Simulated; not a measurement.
# How the atoms sit in B

B (space group C2/m, No. 12); a = 5.547 Å, b = 6.679 Å, c = 3.535 Å and β = 128.2°. Cell and atoms were relaxed with LDA.

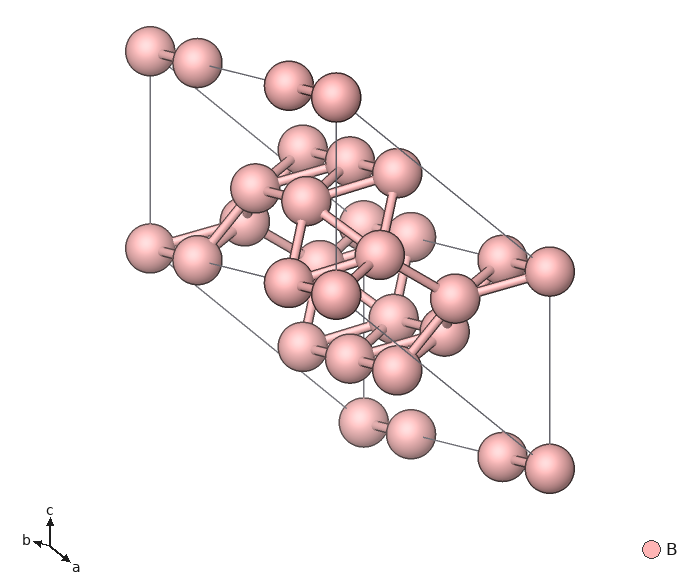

Thin lines mark the conventional cell.

Of the 14 B atoms in the cell, 10 have six B neighbours, 1.69–1.83 Å away. The other 4 have five B neighbours, 1.69–1.70 Å away. Taken together, the bonds run through the whole crystal in three dimensions.

The conventional cell holds 14 formula units in 103.0 Å³, which makes a density of 2.44 g/cm³. Whether B takes this structure at room conditions isn't tested here.

The underlying crystal structure is not the ambient form of B, or its cell was measured under non-ambient conditions.

The run (cell relaxation, LDA, B, 7 atoms, k-mesh 12×10×10, cutoff 420 eV) took 98 s on 4 threads of Arm Neoverse V1, shared host.
